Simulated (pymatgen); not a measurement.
# Simulated X-ray powder pattern of MnO₂

MnO₂ is tetragonal, space group I4/m (No. 87). The X-ray powder pattern was calculated from the crystal structure from 0° to 60° for Cu Kα radiation (1.5418 Å) (kinematic theory, neutral, spherical atoms, B factors of 0.5 to 0.6 Å²). Lines under 0.5 % of the strongest are left out.

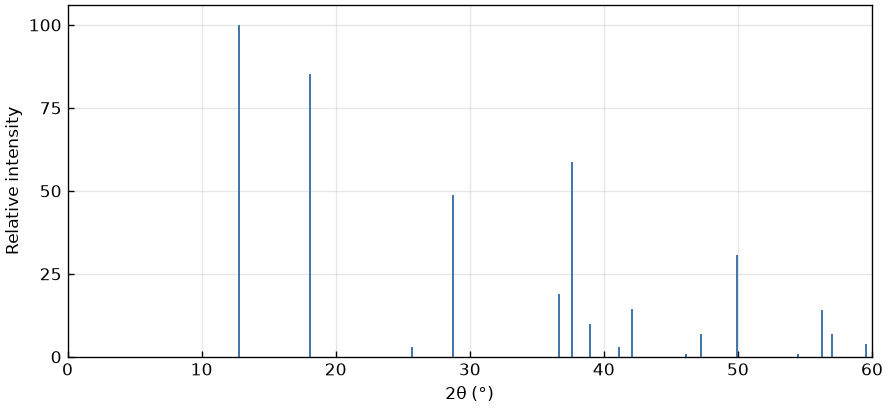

## Exercises

1. Which spacing of lattice planes gives the strongest line?
2. Where would the line at 37.66° stand with Mo Kα radiation (0.71073 Å)?
3. (110) stands at 12.76° and (121) at 37.66°. What are a and c of this tetragonal cell?

## Answers

1. d = λ / (2 sin θ) = 1.5418 / (2 × sin 6.380°) = 6.937 Å; the planes are (110).
2. The spacing stays at 2.389 Å, so sin θ = 0.71073 / (2 × 2.389) = 0.1488 and 2θ = 17.1°.
3. (110) gives a = d√(h² + k²) = 6.940 × 1.414 = 9.81 Å. With it (121), at d = 2.389 Å, leaves l²/c² = 1/d² − (h² + k²)/a² = 0.1234 Å⁻², so c = 2.85 Å.

The run (pymatgen, X-ray powder pattern, MnO2) took 1.4 s on 1 thread of Arm Neoverse V1, shared host.
